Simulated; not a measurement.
## Run report: Nb₈H, single-point calculation

- system: Nb₈H (I-4m2, 9 atoms in the cell)
- method: DFT, PBE, plane waves, PAW, no spin polarisation

The structure derives from an entry of the Crystallography Open Database.

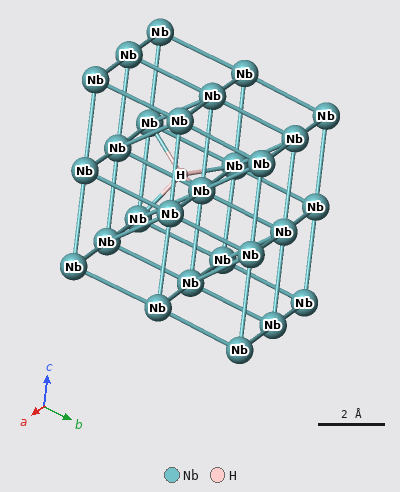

Fig. 1: The input geometry (ball-and-stick view of the cell of the calculation, seen slightly off an axis).

The input
```yaml
crystal:
  lattice:
    - [-3.3411810673, 3.3182807513, 3.3411810673]
    - [3.3409255063, -3.3182807513, 3.3409255063]
    - [3.3411810673, 3.3182807513, -3.3411810673]
  atoms:
    - { symbol: Nb, position: [0.0039927366, 0.0064379154, -0.0031295245] }
    - { symbol: Nb, position: [0.0024451789, 0.0064379154, 0.5095674399] }
    - { symbol: Nb, position: [0.0070962956, 0.5155176617, 0.0051703969] }
    - { symbol: Nb, position: [0.0040599597, 0.5208168836, 0.5111822207] }
    - { symbol: Nb, position: [0.5032801347, 0.0117371373, 0.0052060335] }
    - { symbol: Nb, position: [0.5084570027, 0.0117371373, 0.506531104] }
    - { symbol: Nb, position: [0.5084213661, 0.5155176617, 0.0103472649] }
    - { symbol: Nb, position: [0.5167569241, 0.5208168836, 0.509634663] }
    - { symbol: H, position: [0.1318136998, 0.2636273995, 0.3818136998] }
basis:
  ecutwfc: 420
  ecutrho_ratio: 8
kpoints:
  mp_grid: { grid: [6, 6, 6] }
hamiltonian:
  xc: pbe
scf:
  occupations: { method: gaussian, width: 0.1 }
output:
  forces: true
  eigenvalues: true
  stress: true
```

Launched with:
```bash
dft run input.yaml --threads 2 --pin off --max-ram 5120MiB --backend cpu --events-out ev --progress --plain --runs-dir out
```

The program's output
```
Engine: dft, x86_64-unknown-linux-gnu
Pseudopotentials: kind: paw
Pseudopotential: Nb, paw, valence charge 13, recommended cutoff 420 eV (normal), Nb.paw
Pseudopotential: H, paw, valence charge 1, recommended cutoff 420 eV (normal), H.paw
Functional definition: PBE
  parameter kappa = 0.804
  parameter beta = 0.06672455060314922
  exchange = pbe_x(kappa = kappa, mu = beta*pi^2/3)
  correlation = pbe_c(beta = beta)
Crystal: 9 atoms, lattice volume = 148.163 Å³
Basis set: ecut = 420 eV, 2899 PW (Γ), exchange–correlation on 120×120×120 points (8 copies of the dense FFT grid, shifted against one another)
Bands: 63, of which v1, the nominal top of the filled ones, is band 53 counted from 1 (52 counted from 0)
Symmetry: 4 space group operations
Space group: F222 (ITA 22), of the structure as read, at distance tolerance 5.3e-5 Å
k-points: 46 of 216 (time reversal used)
Non-local potential: Nb, projectors of the file, l = 0: 3, l = 1: 2, l = 2: 2, l = 3: 1
Non-local potential: H, projectors of the file, l = 0: 2, l = 1: 1
PAW form: soft (Blöchl's): semilocal exchange-correlation on the pseudo side does not see the compensation charge
PAW one-centre angular grid: Nb, 590 points (default); XC on 64 Gauss nodes
PAW one-centre angular grid: H, 110 points (default); XC on 64 Gauss nodes
Initial density: superposition of atomic densities (neutral atoms: chi_scale 0, normalization atom), corrected by the library's trained network
Initial wavefunctions: pseudopotential atomic-orbital guess
Functional: x = pbe(κ = 0.804, μ = 0.2195149727645171), c = pbe(β = 0.06672455060314922)
SCF iter   1: F=—  HF=-36434.636794 eV  |F-HF|=—  |Δ(HF+E_count)|=         —  Δρ=3.70e-3  dr2=2.64e-2  ethr=1.77e-3  ⟨swp⟩=4.9  Hψ=11329  notcnv=0  defer=3
preconditioner: auto → Kerker (q_TF=auto, 2.576 Å⁻¹)  [metal: Δε(μ)=0.019 eV  Ē_g=3.691 eV  σ=0.100 eV  W_gap=0.11  n_scr=42 (ndim 8)  ℏωp=19.5 eV  f_vac=0.000  D(μ)=8.12/eV (n_scr^D=78)]
SCF iter   2: F=—  HF=-36434.630965 eV  |F-HF|=—  |Δ(HF+E_count)|=   5.83e-3  Δρ=2.23e-3  dr2=7.93e-3  ethr=2.51e-5  ⟨swp⟩=2.0  Hψ=3633  notcnv=0  defer=4
SCF iter   3: F=—  HF=-36434.629547 eV  |F-HF|=—  |Δ(HF+E_count)|=   1.42e-3  Δρ=8.01e-4  dr2=2.48e-3  ethr=7.55e-6  ⟨swp⟩=2.0  Hψ=3683  notcnv=0  defer=4
SCF iter   4: F=—  HF=-36434.629282 eV  |F-HF|=—  |Δ(HF+E_count)|=   2.65e-4  Δρ=1.72e-4  dr2=3.26e-5  ethr=2.36e-6  ⟨swp⟩=2.0  Hψ=3518  notcnv=0  defer=4
SCF iter   5: F=—  HF=-36434.629635 eV  |F-HF|=—  |Δ(HF+E_count)|=   3.53e-4  Δρ=3.56e-5  dr2=1.90e-6  ethr=3.10e-8  ⟨swp⟩=2.0  Hψ=3691  notcnv=0  defer=4
SCF iter   6: F=—  HF=-36434.629635 eV  |F-HF|=—  |Δ(HF+E_count)|=   1.19e-7  Δρ=6.75e-6  dr2=1.28e-7  ethr=1.81e-9  ⟨swp⟩=2.0  Hψ=3590  notcnv=0  defer=4
SCF iter   7: F=-36434.629635 eV  HF=-36434.629635 eV  |F-HF|=1.51e-9  |Δ(HF+E_count)|=   1.21e-8  Δρ=1.24e-6  dr2=2.72e-9  ethr=9.52e-11  ⟨swp⟩=8.9  Hψ=10361  notcnv=0
SCF 1 converged in 7 iterations: F = -36434.629635 eV  dr2 = 2.72e-9
  greatest PAW one-centre occupation: 0.998 electrons in one spin orbital (limit 2), on the Nb atom at site 7 (counted from 0), in its partial waves of l = 0
```

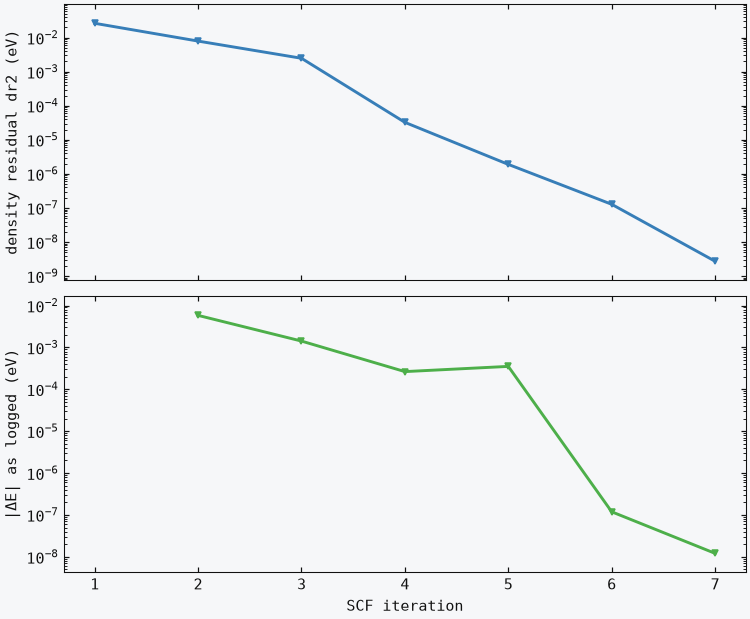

Fig. 2: Convergence of the self-consistent field: density residual dr2 and size of the energy change against the SCF iteration. The residual falls at every step.

```
SCF converged after 7 iterations
Free energy (F): -36434.629635 eV
Harris-Foulkes:  -36434.629635 eV  (|F-HF|=1.51e-9)
Internal energy: -36434.588197 eV  (E = F + TS)
E sigma→0 (E₀):  -36434.608916 eV
Entropy (-TS):   -0.041438 eV (-4.604 meV/atom)
Fermi energy:    17.325059 eV
--- Per-component energies (eV) ---
  E_band       = -580.257491
  E_kinetic    = 3173.221852
  E_local      = -5651.810058  (includes V_loc(G=0)·N_el)
  E_nonlocal   = 959.345722
  E_hartree    = 1758.733788
  E_xc         = -1414.730913
  E_vxc        = -1717.168075  (∫ρ·V_xc dr)
  E_paw        = -24587.439017  (= ΣΔE_a)
  E_vpaw       = -861.315601  (= ΣTr[D̂ρ^β])
  E_aug_tail   = 0.000009  (compensation charges beyond the density's cutoff)
  E_ewald      = -10671.909580
  E_smearing   = -0.041438  (= −TS)
  E_closure    = 0.000000  (closes the sum)
  Σ components = -36434.629635   (vs F -36434.629635, Δ=0.00e0)
--- Forces (eV/Å), atoms counted from 1 ---
  atom   1  Nb    -0.00778490     0.00890513     0.00269282
  atom   2  Nb     0.00269282    -0.00890513    -0.00778490
  atom   3  Nb     0.00139303     0.00326102     0.00948277
  atom   4  Nb     0.00778490     0.00890513    -0.00269282
  atom   5  Nb    -0.00139303     0.00326102    -0.00948277
  atom   6  Nb    -0.00948277    -0.00326102    -0.00139303
  atom   7  Nb     0.00948277    -0.00326102     0.00139303
  atom   8  Nb    -0.00269282    -0.00890513     0.00778490
  atom   9  H      0.00000000     0.00000000    -0.00000000
  max |Σ_I F_I| component: 1.65e-17 eV/Å
--- Stress (GPa, compression-positive) ---
        0.013915       0.000000       0.001062
        0.000000       0.018291      -0.000000
        0.001062      -0.000000       0.013915
  P = ⅓ Tr σ = 0.0154 GPa (0.154 kbar)
--- Band table (eV; the first three rows and the last of 46) ---
  k-point 0: bands = ["-37.0471", "-36.8338", "-36.8337", "-36.8239", "-36.8207", "-36.8090", "-36.8089", "-36.6621", "-13.7737", "-13.6697", "-13.6643", "-13.6642", "-13.6601", "-13.6574", "-13.2859", "-13.2856", "-13.2703", "-12.8368", "-12.8367", "-12.8072", "-12.8005", "-12.7989", "-12.7987", "-12.4493", "-12.4305", "-12.4258", "-12.4211", "-12.4210", "-12.4113", "-12.4110", "-12.4079", "-12.4059", "9.8886", "12.1643", "13.5954", "13.6664", "13.6664", "13.7237", "13.7237", "13.7410", "13.7450", "15.4486", "15.6206", "15.6207", "15.6868", "15.7205", "15.7944", "17.6020", "17.6544", "17.6556", "17.7186", "19.3772", "19.4648", "19.4813", "19.4815", "19.4859", "20.4095", "20.4101", "20.4179", "20.4503", "20.5254", "20.5299", "20.5302"]
  k-point 1: bands = ["-37.0325", "-36.8422", "-36.8338", "-36.8274", "-36.8180", "-36.8090", "-36.8049", "-36.6725", "-13.7259", "-13.6372", "-13.6187", "-13.6179", "-13.6120", "-13.5905", "-13.3062", "-13.2565", "-13.2247", "-12.8597", "-12.8573", "-12.8293", "-12.8189", "-12.8187", "-12.7814", "-12.5033", "-12.4911", "-12.4729", "-12.4575", "-12.4527", "-12.4409", "-12.4369", "-12.4246", "-12.4111", "10.0463", "12.3660", "13.7629", "13.8613", "13.8794", "13.8897", "13.9304", "13.9379", "13.9600", "15.5067", "15.7021", "15.7431", "15.7892", "15.8690", "15.9566", "17.3025", "17.4522", "17.6483", "17.8881", "18.4237", "18.7127", "18.7603", "18.7673", "18.7821", "19.9458", "20.1915", "20.3182", "20.3406", "20.3919", "20.4533", "20.4890"]
  k-point 2: bands = ["-36.9926", "-36.8811", "-36.8340", "-36.8265", "-36.8185", "-36.8091", "-36.7802", "-36.7006", "-13.6197", "-13.5549", "-13.5097", "-13.5089", "-13.5025", "-13.3815", "-13.3773", "-13.1768", "-13.0830", "-12.9481", "-12.9223", "-12.8943", "-12.8829", "-12.8716", "-12.7375", "-12.7147", "-12.6453", "-12.5396", "-12.5197", "-12.5171", "-12.5088", "-12.4978", "-12.4237", "-12.4130", "10.3888", "12.9029", "13.9632", "14.3346", "14.4111", "14.4421", "14.4627", "14.5083", "14.5788", "15.5910", "15.8725", "15.9135", "15.9782", "16.1050", "16.5979", "16.7635", "17.0039", "17.0072", "17.3942", "17.5602", "17.5703", "17.6237", "17.6987", "18.6774", "19.0342", "19.7249", "19.8191", "19.9967", "20.1560", "20.2110", "20.2276"]
  k-point 45: bands = ["-36.8659", "-36.8526", "-36.8436", "-36.8436", "-36.8417", "-36.8005", "-36.8001", "-36.8000", "-13.2283", "-13.1383", "-13.1134", "-13.1130", "-13.0957", "-13.0775", "-13.0469", "-13.0450", "-13.0445", "-13.0444", "-13.0336", "-13.0158", "-12.8846", "-12.8831", "-12.8828", "-12.8742", "-12.8465", "-12.8463", "-12.8302", "-12.8301", "-12.7811", "-12.7810", "-12.7780", "-12.7625", "10.8891", "14.7707", "14.8066", "14.8067", "14.8557", "14.8612", "15.6843", "16.0782", "16.1256", "16.2095", "16.2096", "16.2220", "16.2265", "16.2326", "16.2602", "16.2998", "16.3000", "16.4454", "18.0777", "18.1000", "18.1002", "18.1104", "18.1558", "18.1568", "18.1910", "18.2615", "18.2629", "18.2931", "18.3227", "18.3238", "19.4461"]
```

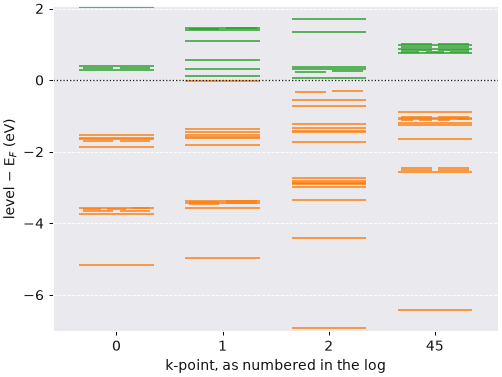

Fig. 3: Kohn–Sham levels near the Fermi level (dotted) at the few k-points that the log prints; levels within 0.02 eV of each other stand side by side. The system is metallic on the full mesh.

Results in brief

```tsv
quantity	value
outcome	converged
space group (tolerance 0.01 Å)	I-4m2 (119)
electrons treated	105
free energy	−36434.6296 eV
Fermi energy	17.325 eV
gap on the k-point mesh	none (metallic)
pressure	0.02 GPa
largest force (length of the vector)	0.012 eV/Å
hardware	2 threads of INTEL XEON PLATINUM @ 2.10GHz (Emerald Rapids), 24 GiB of memory available, shared host
wall time	10 s (CPU time 20 s)
peak memory	0.76 GiB
```

Settings chosen away from the usual ones: basis.ecutrho_ratio set to 8.
